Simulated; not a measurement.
# Which line is the isotropic one? ³¹P in Li₂CoP₂O₇

Li₂CoP₂O₇, monoclinic, space group C2/c (No. 15). Its Co ions each carry a spin of 3/2, and some of their spin density reaches the other nuclei. That density was computed with PBEsol (U = 3.3 eV on Co), relaxed atoms and all moments parallel, and scaled down to the polarisation that a field gives above the ordering temperature, as S(S + 1)/(T − θ), with θ set to zero, which leaves the size of the shifts rough. The spread of the sidebands comes from the dipole fields of the ions. The spectra are drawn for 11.7 T (201.8 MHz) and 298 K, with lines of a set width; real ones are often much broader and then run together.

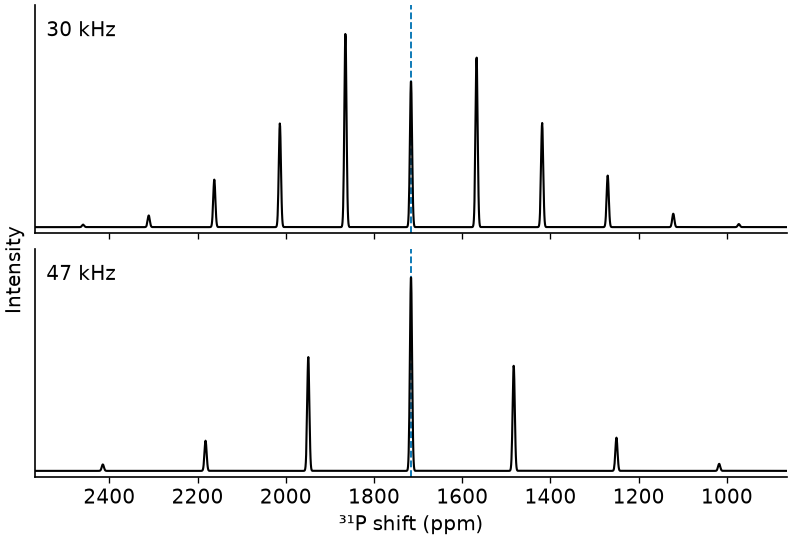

The isotropic line stands at 1716 ppm (dashed) in both spectra. All others are sidebands, 149 ppm apart at 30 kHz and 233 ppm at 47 kHz, so they move when the rate changes and give themselves away. At 30 kHz a sideband is even stronger than the isotropic line. Orbital shifts and those from an anisotropic g aren't included. The moment is taken as spin alone, though Co in this state can carry an orbital part. The structure is taken as given: this run doesn't tell whether it is the form that the compound takes at room conditions.

Measured cost: 5.9 min on 4 threads of Arm Neoverse V1, shared host (SCF and fields at the nuclei, PBEsol+U, spin-polarised, Li2CoP2O7, 24 atoms, k-mesh 5×5×3, cutoff 420 eV).
